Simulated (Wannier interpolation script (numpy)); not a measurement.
# The intrinsic spin Hall effect of TaP

TaP in the hexagonal space group P6̄m2, with a = 3.320 Å and c = 3.312 Å. The sum runs over 90 × 90 × 72 k-points of a Wannier model, built from a PBE run with spin–orbit coupling in the unnamed code on 5 × 5 × 4 points, with Fermi occupations at 100 K. The component σ^z_xy gives the flow along x of spin along z when the field points along y; the unit is (ħ/e) S/cm, and numbers given in ħ/2e are twice as large. Here x lies along a and z along c.

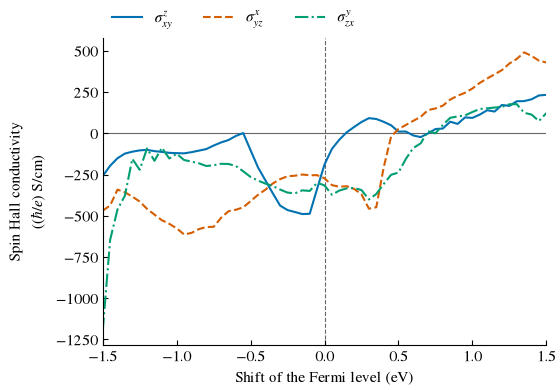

At the Fermi level the component σ^z_xy is −189 (ħ/e) S/cm. It is sensitive to the filling: within 0.1 eV to either side it ranges from −488 to −39 (ħ/e) S/cm. σ^z_xy lies farthest from zero at −0.15 eV, with −490 (ħ/e) S/cm. Other potentials or Wannier functions can move such values by a tenth or more. Small kinks in the curve can come from the finite mesh. The other components shown are σ^x_yz = −273 and σ^y_zx = −316 (ħ/e) S/cm at the Fermi level, so the response depends on how spin and current lie to the crystal axes. The horizontal axis shifts the Fermi level through fixed bands, a rough stand-in for doping or alloying. This is the intrinsic part alone; skew scattering and side jump are left out. Whether TaP takes this structure at room conditions isn't tested here.

Values given without a source come from calculations.

The run (Wannier interpolation script, sums over meshes up to 90×90×72, PBE, spin-orbit, TaP, 2 atoms, k-mesh 5×5×4, cutoff 420 eV) took 38 s on 4 threads of Arm Neoverse V1, shared host. The earlier runs whose files it reads are not counted.
